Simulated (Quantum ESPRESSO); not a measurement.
# RbBr: infrared lines

RbBr (space group Fm3̄m, No. 225); a = 7.015 Å. The modes were computed with PBE in Quantum ESPRESSO (a plane-wave cutoff of 626 eV and 6 × 6 × 6 k-points), at the computed lattice constants. Each line is drawn with a width of 4 cm⁻¹, chosen for the plot; the lines are those of transverse modes, and the longitudinal ones of polar modes lie higher.

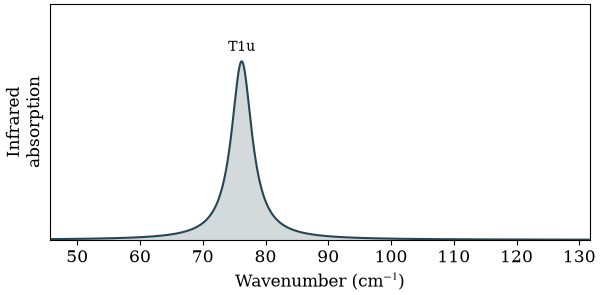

With two atoms in the primitive cell there are 3 optical modes. The two transverse ones lie at 76.2 cm⁻¹; the longitudinal one is lifted by its electric field.

Wall times in the study that this comes from, which may hold more runs than are used here (PBE, RbBr, 2 atoms, k-mesh 6×6×6, cutoff 46 Ry), on shared hosts:

| program | run | hardware | wall time |
| --- | --- | --- | --- |
| Quantum ESPRESSO's pw.x | SCF | 4 MPI ranks of Intel Xeon at 2.70GHz | 6.1 s |
| Quantum ESPRESSO's ph.x | phonons by linear response | 4 MPI ranks of Intel Xeon at 2.70GHz | 79 s |
| Quantum ESPRESSO's dynmat.x | zone-centre modes, IR and Raman | 1 thread of Intel Xeon at 2.70GHz | 0.75 s |

Each time is that of one step. Some steps read the files of earlier runs, which need not all be listed here.

[This study's Quantum ESPRESSO runs used version 7.5.]
